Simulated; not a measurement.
# Bands by layer and vacuum level of bilayer T-HfS2, part 3 of 4

Wanted: the bands by layer, the work function or ionisation potential, and valence spectra of bilayer T-HfS2.

DFT, PBE, plane-wave PAW, default files, scalar-relativistic (the session's first sound run).

So far, gap on the k-mesh (eV): step 2 (the crystal that the slab is cut from) 1.19.

## (4) Layer-resolved bands, DOS and potential (continued)

The DOS has structure finer than the step of the table below, so its rows give means over 1 eV, whole bins alone (the curve runs from -14.8 to 5.00 eV). Peaks (eV: height): total -11.9: 101, -2.5: 13.0; Hf 4f -11.9: 96.6; S 3p -3.5: 5.85, -2.5: 8.54, -1.1: 5.52; S 3s -12.0: 5.42, -11.3: 8.28; Hf 5d -11.4: 1.26, -2.5: 4.03, 2.1: 3.46, 4.2: 7.26.

* holds the states left over by the projection beside any projected weight of its own. Table of DOS by E, zero at the valence-band maximum; means over each step; values in states/eV/cell:

| E (eV) | total | Hf 4f | S 3p | S 3s | Hf 5d | Hf 6s | Hf 6p* |
| --- | --- | --- | --- | --- | --- | --- | --- |
| -14 | 0 | 0 | 0 | 0 | 0 | 0 | 0 |
| -13 | 0.662 | 0.0177 | 0.0124 | 0.412 | 0.00433 | 0.213 | 0.00258 |
| -12 | 31.2 | 27.0 | 0.0795 | 3.21 | 0.531 | 0.331 | 0.0324 |
| -11 | 4.15 | 0.955 | 0.0290 | 2.74 | 0.341 | 0.0459 | 0.0369 |
| -10 | 0 | 0 | 0 | 0 | 0 | 0 | 0 |
| -9 | 0 | 0 | 0 | 0 | 0 | 0 | 0 |
| -8 | 0 | 0 | 0 | 0 | 0 | 0 | 0 |
| -7 | 0 | 0 | 0 | 0 | 0 | 0 | 0 |
| -6 | 0 | 0 | 0 | 0 | 0 | 0 | 0 |
| -5 | 0.752 | 1.7e-4 | 0.451 | 0.0148 | 0.179 | 0.0991 | 0.00851 |
| -4 | 4.20 | 0.00212 | 2.79 | 0.174 | 0.861 | 0.317 | 0.0575 |
| -3 | 6.00 | 0.00252 | 4.19 | 0.101 | 1.50 | 0.103 | 0.106 |
| -2 | 7.01 | 0.00500 | 5.17 | 0.177 | 1.49 | 0.0462 | 0.124 |
| -1 | 5.16 | 0.00870 | 4.56 | 0.0651 | 0.411 | 0.0186 | 0.0972 |
| 0 | 0.871 | 0.00197 | 0.815 | 0.00463 | 0.0359 | 9.0e-4 | 0.0117 |
| 1 | 0.655 | 0 | 0.135 | 0.0147 | 0.461 | 0.0193 | 0.0246 |
| 2 | 3.26 | 8.6e-4 | 0.599 | 0.0347 | 2.45 | 0.0524 | 0.130 |
| 3 | 3.08 | 0.00121 | 0.697 | 0.0105 | 2.21 | 0.0239 | 0.137 |
| 4 | 5.00 | 9.0e-4 | 0.589 | 0.0155 | 4.04 | 0.208 | 0.146 |

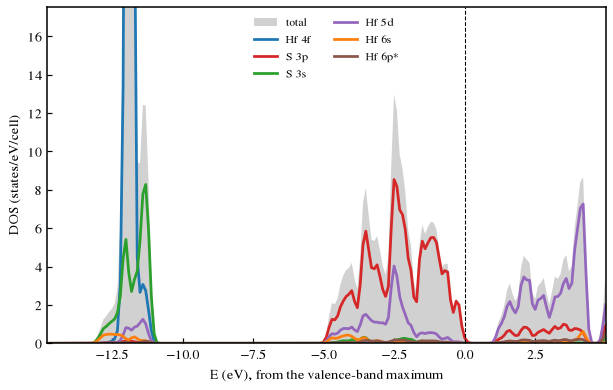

DOS against E. The peaks of deep states run off the scale.

This run's widths, added to any smearing of the DOS itself: Gaussian 0.35 eV, Lorentzian 0.05 eV plus 0.08 an eV of depth. The intensity by binding energy, zero at the valence-band maximum; values in % of the maximum within 13 eV:

```
binding energy (eV)  21.2 eV  40.8 eV  1486.7 eV  5414.7 eV  5950 eV
                  0     8.56     4.54      0.454      0.723    0.757
                  2     68.1     60.4       2.80       8.33     9.01
                  4     36.9     35.4       1.96       6.05     6.63
                  6     1.54     2.42      0.895       1.11     1.14
                  8    0.431     2.66       1.94       2.12     2.15
                 10    0.210     10.8       8.15       9.10     9.25
                 12        -     91.5       95.7       95.3     95.2
                 14        -     6.74       6.14       6.52     6.58
```

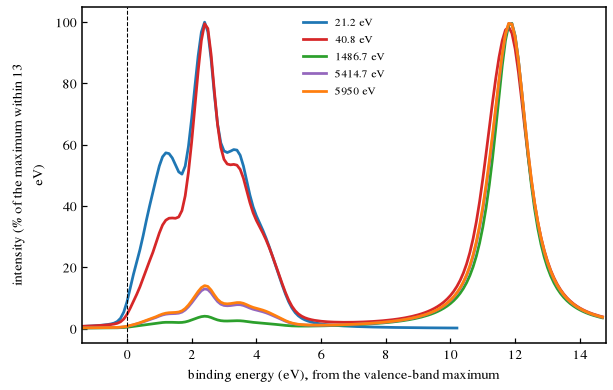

Intensity, plotted against binding energy.

Maxima picked by a test of local sharpness, so broad peaks and shoulders can be missing; peaks within 0.45 eV of a curve's cut are left out. Valence peaks, by row:

```
photon energy (eV)  binding energy (eV)  height (% of the maximum within 13 eV)  main shell  its share (%)
              21.2                 3.33                                   58.48        S 3p          61.51
              21.2                 2.43                                     100        S 3p          54.76
              21.2                 1.23                                   57.44        S 3p          80.46
              40.8                11.78                                   98.51       Hf 4f          53.64
              40.8                 2.43                                     100       Hf 5d          80.78
              1487                11.88                                     100       Hf 4f          96.57
              1487                 2.43                                   4.053       Hf 5d          54.02
              5415                11.83                                     100       Hf 4f          82.23
              5415                 2.43                                   13.02       Hf 5d          75.96
              5950                11.83                                     100       Hf 4f          79.91
              5950                 3.43                                   8.521       Hf 5d          61.79
              5950                 2.43                                   14.08       Hf 5d          76.25
```

From the valence-band maximum. Table of planar mean, electrostatic potential by z:

```
z (Å)  planar mean, electrostatic potential (eV)
    0                                       6.33
    1                                       6.33
    2                                       6.33
    3                                       6.33
    4                                       6.33
    5                                       6.32
    6                                       6.09
    7                                      0.644
    8                                      -5.86
    9                                      -9.94
   10                                      -5.98
   11                                      -1.46
   12                                       5.39
   13                                      -2.53
   14                                      -6.05
   15                                      -9.75
   16                                      -5.80
   17                                       1.85
   18                                       6.14
   19                                       6.32
   20                                       6.33
   21                                       6.33
   22                                       6.33
   23                                       6.33
```

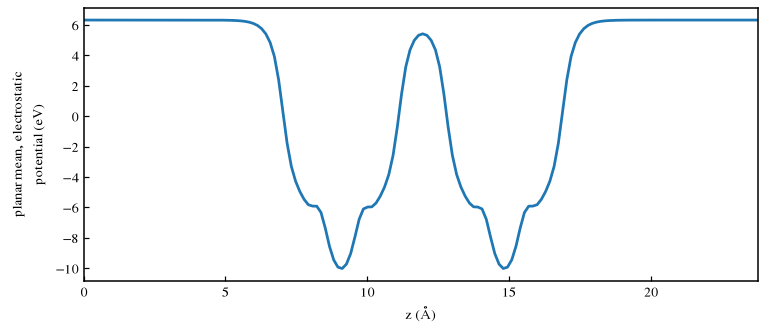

Planar mean, electrostatic potential, plotted against z.

Shapes are the site's partial DOS without matrix elements, which overweights lines from ligand s bands. The intensity by emission energy less the core level's binding energy, zero at the valence-band maximum; read off at these points; values in % of the unpolarised maximum:

| emission energy less the core level's binding energy (eV) | S K-beta | S K-beta, E along x | S K-beta, E along y | S K-beta, E along z | S L2,3 | Hf L-beta5 |
| --- | --- | --- | --- | --- | --- | --- |
| -14.0 | 0.529 | 0.486 | 0.486 | 0.614 | 8.12 | 16.7 |
| -13.0 | 0.878 | 0.743 | 0.743 | 1.15 | 28.2 | 21.8 |
| -12.0 | 1.41 | 1.21 | 1.21 | 1.83 | 85.3 | 26.2 |
| -11.0 | 1.27 | 1.15 | 1.15 | 1.51 | 69.0 | 27.6 |
| -10.0 | 1.11 | 1.09 | 1.09 | 1.15 | 14.4 | 26.7 |
| -9.0 | 1.34 | 1.36 | 1.36 | 1.30 | 5.36 | 26.5 |
| -8.0 | 1.88 | 1.94 | 1.94 | 1.75 | 2.82 | 29.3 |
| -7.0 | 2.98 | 3.12 | 3.12 | 2.70 | 1.78 | 36.1 |
| -6.0 | 5.85 | 6.25 | 6.25 | 5.05 | 1.31 | 48.3 |
| -5.0 | 18.6 | 20.5 | 20.5 | 14.7 | 1.72 | 66.4 |
| -4.0 | 52.3 | 54.1 | 54.1 | 48.6 | 5.79 | 86.5 |
| -3.0 | 81.4 | 87.7 | 87.7 | 68.9 | 4.32 | 99.3 |
| -2.4 | 99.4 | 101 | 101 | 96.9 | 6.24 | 99.0 |
| -2.3 | 99.9 | 99.8 | 99.8 | 100 | 6.76 | 98.3 |
| -2.2 | 99.1 | 97.7 | 97.7 | 102 | 7.06 | 97.4 |
| -2.0 | 94.9 | 92.2 | 92.2 | 100 | 6.84 | 95.1 |
| -1.0 | 82.8 | 77.1 | 77.1 | 94.2 | 2.88 | 76.3 |
| 0.0 | 28.2 | 24.1 | 24.1 | 36.5 | 0.546 | 54.8 |
| 1.0 | 6.56 | 6.08 | 6.08 | 7.54 | 0.297 | 37.9 |

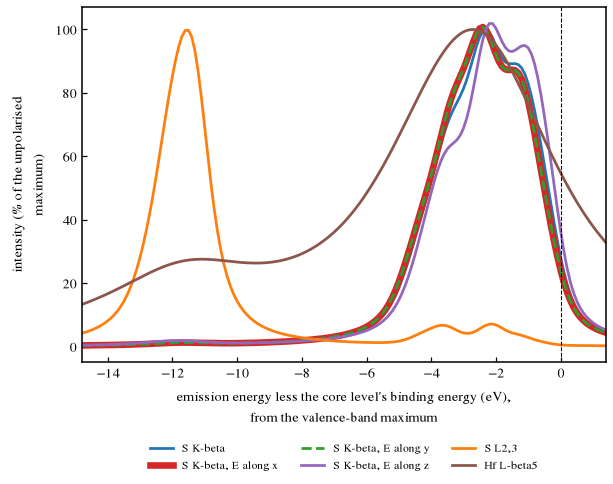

Intensity, plotted against emission energy less the core level's binding energy.

Shapes are the site's partial DOS without matrix elements, which overweights lines from ligand s bands. Emission peaks, by row:

| line | energy (eV) | height (%) |
| --- | --- | --- |
| S K-beta | -2.33 | 100 |
| S K-beta, E along x | -2.43 | 100.8 |
| S K-beta, E along y | -2.43 | 100.8 |
| S K-beta, E along z | -2.18 | 102.1 |
| S K-beta, E along z | -1.13 | 95.02 |
| S L2,3 | -11.53 | 100 |
| S L2,3 | -3.63 | 6.76 |
| S L2,3 | -2.13 | 7.134 |
| Hf L-beta5 | -2.73 | 100 |

The spectra weight each projected shell by its atomic cross section (Dirac–Hartree–Slater) and angular factor, for linear light with the analyser at 10° from the polarisation. Broadening, on top of any smearing of the DOS itself: a Gaussian of 0.35 eV and a Lorentzian of 0.05 eV plus 0.08 times the binding energy (full widths), Fermi edge at 20 K. Each atom is damped by exp[−depth/(λ cos θ)], θ = 45° from the normal, λ from the universal curve. Curves are cut 10 eV under the photon energy, above any shell that the free atom's threshold puts out of reach, or at the lower edge of the window: 10.3 eV at 21.2 eV, 14.8 eV at 40.8 eV, 14.8 eV at 1486.7 eV, 14.8 eV at 5414.7 eV and 14.8 eV at 5950 eV. A star in tables and legends marks shells that hold the states left over by the projection (0.5 % of the filled ones), a stand-in for orbitals that the files don't project on. Dipole terms alone, which is rough above 3 keV; no background, satellites or final-state effects.

How the area divides among the shells (%):

```csv
shell,21.2 eV,40.8 eV,1486.7 eV,5414.7 eV,5950 eV
S 3s,0.0,19.3,4.4,18.9,21.0
S 3p,65.4,12.4,2.1,2.1,2.1
Hf 6s,0.0,0.1,0.2,1.6,1.9
Hf 5d,34.4,45.2,2.7,10.6,11.2
Hf 4f,0.0,22.8,90.6,66.7,63.6
```

Regions along c: top from 14.1 to 20.3 Å, middle from 9.8 to 14.1 Å.

States with weight above 0.08 nearest the zero at K of the zone, within the window kept, -4.9 to 5.3 eV (levels that the program groups as degenerate share a row):

```csv
E (eV),"weight, total","weight, top","weight, middle"
-3.64,2.00,0.34,1.31
-3.46,2.00,0.89,0.23
-2.03,1.00,0.30,0.40
-2.02,2.00,0.69,0.62
-1.82,2.00,0.65,0.71
-1.69,1.00,0.25,0.49
2.73,1.00,0.40,0.20
2.85,1.00,0.41,0.18
3.48,2.00,0.80,0.40
3.69,2.00,0.81,0.39
```

States with weight above 0.08 nearest the zero at Γ of the zone, within the window kept, -4.9 to 5.3 eV (levels that the program groups as degenerate share a row):

```csv
E (eV),"weight, total","weight, top","weight, middle"
-2.68,2.00,0.68,0.65
-2.65,2.00,0.69,0.62
-1.37,1.00,0.33,0.34
-0.36,1.00,0.31,0.39
-0.09,2.00,0.55,0.91
0.00,2.00,0.55,0.91
2.02,2.00,0.81,0.39
2.05,2.00,0.81,0.38
2.70,1.00,0.33,0.33
2.86,1.00,0.30,0.41
```

States with weight above 0.08 nearest the zero at M of the zone, within the window kept, -4.9 to 5.3 eV (levels that the program groups as degenerate share a row):

| E (eV) | weight, total | weight, top | weight, middle |
| --- | --- | --- | --- |
| -2.53 | 1.00 | 0.28 | 0.45 |
| -2.42 | 1.00 | 0.32 | 0.36 |
| -2.40 | 1.00 | 0.41 | 0.18 |
| -2.33 | 1.00 | 0.22 | 0.57 |
| -1.64 | 1.00 | 0.36 | 0.28 |
| -1.18 | 1.00 | 0.31 | 0.38 |
| -1.04 | 1.00 | 0.30 | 0.40 |
| -1.01 | 1.00 | 0.28 | 0.44 |
| 1.15 | 1.00 | 0.37 | 0.27 |
| 1.22 | 1.00 | 0.32 | 0.36 |

The largest force component on a free atom is 0.100 eV/Å. The relaxation held a dispersion term that this run leaves out, so the two needn't agree; the term doesn't enter the levels.

## (5) With spin–orbit coupling

This step: DFT, PBE, plane-wave PAW, default files, with spin-orbit coupling.

Spin–orbit coupling splits and shifts levels of heavy atoms, so the bands are solved again with spinors.

Input file input.yaml:

```yaml
crystal:
  lattice:
    - [3.6177267287, 0.0, 0.0]
    - [-1.8088633644, 3.133043251, 0.0]
    - [0.0, 0.0, 23.9143686843]
  atoms:
    - { symbol: S, position: [0.3333333333, 0.6666666667, 0.6812929375] }
    - { symbol: Hf, position: [0.0, 0.0, 0.620486412] }
    - { symbol: S, position: [0.6666666667, 0.3333333333, 0.5598019487] }
    - { symbol: S, position: [0.3333333333, 0.6666666667, 0.4401980513] }
    - { symbol: Hf, position: [0.0, 0.0, 0.379513588] }
    - { symbol: S, position: [0.6666666667, 0.3333333333, 0.3187070625] }
kpoints:
  mp_grid: { grid: [12, 12, 1] }
  band_path:
    path:
      - [0.3333333333333, 0.3333333333333, 0.0]
      - [0.0, 0.0, 0.0]
      - [0.5, 0.0, 0.0]
      - [0.3333333333333, 0.3333333333333, 0.0]
    npoints: 20
scf:
  occupations: { method: fermi_dirac, width: 0.02 }
  n_extra_bands: 18
hamiltonian:
  xc: pbe
  pseudopotentials: { kind: paw_fr }
output:
  forces: true
  write_potential: true
  volumetric_format: []
  fatbands: true
magnetization:
  noncollinear: true
  spin_orbit: true
```

Command:

```sh
> dft run input.yaml --threads 4 --pin off --max-ram 12288MiB --backend cpu --events-out ev --progress --plain --runs-dir out
```

Numbers of over 12 decimals in the logs are rounded to 6 here.

Output:

```text
[...]
non-collinear run that drives no moment, with spin-orbit: no starting moment large enough to seed its density (crystal.atoms[].spin), no starting occupations that ask for one, no magnetisation constraint and no magnetic field, so the semilocal B_xc is pinned to zero
Crystal: 6 atoms, lattice volume = 271.057 Å³
Basis set: ecut = 420 eV, 5203 PW (Γ), exchange–correlation on 50×50×320 points (8 copies of the dense FFT grid, shifted against one another)
Bands: 94, of which v1, the nominal top of the filled ones, is band 76 counted from 1 (75 counted from 0)
Symmetry: 12 space group operations + 12 with time reversal
[...]
k-points: 19 of 144
Projection manifold: j_resolved (fully-relativistic pseudo-atomic orbitals)
[...]
SCF iter   1: F=—  HF=-35099.346372 eV  |F-HF|=—  |Δ(HF+E_count)|=         —  Δρ=3.73e-2  dr2=5.94e0  dr2_m=0.00e0 (ungated)  ethr=3.10e-3  |M|=0.00e0 ∫|m|=0.00e0 μB  |m|>n=0.0e0 m-floor=0.0e0 τ_xc=0.0e0  β_m=0.30  ⟨swp⟩=7.3  Hψ=4610  notcnv=0  defer=36
[...]
spin=Noncollinear: Resta preconditioning applied to the charge; magnetization (m_x, m_y, m_z) channels mix plain (no charge-response kernel on spin).
SCF iter   2: F=—  HF=-35098.070391 eV  |F-HF|=—  |Δ(HF+E_count)|=    1.28e0  Δρ=2.24e-2  dr2=1.82e0  dr2_m=0.00e0 (ungated)  ethr=3.10e-3  |M|=0.00e0 ∫|m|=0.00e0 μB  |m|>n=0.0e0 m-floor=0.0e0 τ_xc=0.0e0  β_m=0.47  ⟨swp⟩=2.7  Hψ=1358  notcnv=0  defer=226
[...]
SCF iter  11: F=-35097.621361 eV  HF=-35097.621361 eV  |F-HF|=9.75e-10  |Δ(HF+E_count)|=   2.06e-8  Δρ=8.13e-7  dr2=3.57e-9  dr2_m=0.00e0 (ungated)  ethr=1.32e-10  |M|=0.00e0 ∫|m|=0.00e0 μB  |m|>n=0.0e0 m-floor=0.0e0 τ_xc=0.0e0  ⟨swp⟩=18.6  Hψ=7942  notcnv=0
SCF 1 converged in 11 iterations: F = -35097.621361 eV  dr2 = 3.57e-9
[...]
SCF converged after 11 iterations
Magnetization: |M| = 0.0000 μB,  M = (+0.0000, +0.0000, +0.0000) μB
Absolute magnetization: 0.0000 μB (∫|m|)
  site 0: m = (+0.0000, +0.0000, +0.0000) μB, |m| = 0.0000 μB  (R = 1.05 Å)
  site 1: m = (+0.0000, +0.0000, +0.0000) μB, |m| = 0.0000 μB  (R = 1.05 Å)
  site 2: m = (+0.0000, +0.0000, +0.0000) μB, |m| = 0.0000 μB  (R = 1.05 Å)
  site 3: m = (+0.0000, +0.0000, +0.0000) μB, |m| = 0.0000 μB  (R = 1.05 Å)
  site 4: m = (+0.0000, +0.0000, +0.0000) μB, |m| = 0.0000 μB  (R = 1.05 Å)
  site 5: m = (+0.0000, +0.0000, +0.0000) μB, |m| = 0.0000 μB  (R = 1.05 Å)
Free energy (F): -35097.621361 eV
[...]
Internal energy: -35097.621361 eV  (E = F + TS)
E sigma→0 (E₀):  -35097.621361 eV
Fermi energy:    1.832139 eV
[...]
--- Forces (eV/Å), atoms counted from 1 ---
  atom   1  S      0.00000000     0.00000000     0.08614545
  atom   2  Hf    -0.00000000    -0.00000000     0.07715878
  atom   3  S     -0.00000000    -0.00000000     0.03930404
  atom   4  S      0.00000000     0.00000000    -0.03930404
  atom   5  Hf     0.00000000     0.00000000    -0.07715878
  atom   6  S     -0.00000000    -0.00000000    -0.08614545
  max |Σ_I F_I| component: 1.45e-19 eV/Å
--- Band table (eV; the first three rows and the last of 19) ---
  k-point 0: bands = [... 72 lower, 1.2095, 1.2095, 1.3007, 1.3007, 3.2355, 3.2355, 3.2499, 3.2499, ... 14 higher]
  k-point 1: bands = [... 72 lower, 0.9818, 0.9818, 1.0714, 1.0714, 3.2676, 3.2676, 3.2987, 3.2987, ... 14 higher]
  k-point 2: bands = [... 72 lower, 0.6634, 0.6634, 1.0211, 1.0211, 3.1137, 3.1137, 3.1381, 3.1381, ... 14 higher]
  k-point 18: bands = [... 72 lower, -0.5857, -0.5857, -0.4387, -0.4387, 3.9630, 3.9630, 4.0697, 4.0697, ... 14 higher]
```

Wall time 3.8 min (4 threads of Arm Neoverse V1, shared host); peak memory 2.4 GiB; 15 min of CPU time.

Numbers from this step:

```
free energy                                                         : -35097.6214 eV
Fermi energy                                                        : 1.832 eV
gap on the k-mesh                                                   : 1.088 eV
gap on the path                                                     : 1.088 eV
least direct gap on the path                                        : 1.935 eV
valence top on path                                                 : 0 eV
ionisation potential, upper face                                    : 6.259 eV
upper vacuum level less the lowest empty level (Kohn–Sham affinity) : 5.170 eV
ionisation potential, lower face                                    : 6.259 eV
```

The electronic bands at the labelled points (eV, zero at the valence-band maximum; v1 is the highest filled band, c1 the lowest empty one):

```csv
point,v4,v3,v2,v1,c1,c2,c3,c4
K,-1.89,-1.89,-1.74,-1.74,2.66,2.66,2.77,2.77
Γ,-0.09,-0.09,0.00,0.00,1.94,1.94,1.95,1.95
M,-1.21,-1.21,-0.98,-0.98,1.09,1.09,1.16,1.16
K,-1.89,-1.89,-1.74,-1.74,2.66,2.66,2.77,2.77
```

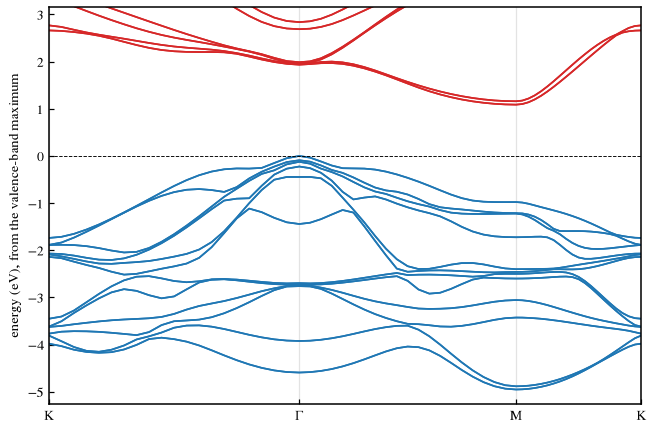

Electronic bands along the path; lines of filled and empty bands in two colours.

The two runs compared:

```csv
quantity,this run,base run,difference
"ionisation potential, upper face (eV)",6.2588,6.3275,-0.0687
upper vacuum level less the lowest empty level (Kohn–Sham affinity) (eV),5.1705,5.1756,-0.00510
gap on the k-mesh (eV),1.0883,1.1519,-0.0636
```

The two runs differ clearly in the gap on the k-mesh: 1.09 eV against 1.15 eV.

(Continued in part 4 of 4.)

[Logs are printed without paths, hosts, clocks, repeated set-up lines and the standing remarks that a program may print on its own settings, such as how far it seeks lower states.]

[Hosts, paths, dates, database ids (printed as entryN), source tags and the programs' standing remarks are cut or masked in the printed files.]

[Maps of the electrostatic potential energy from the program leave out the sawtooth potential of an applied field or a dipole correction, so their vacuum need not be flat; work functions include it.]
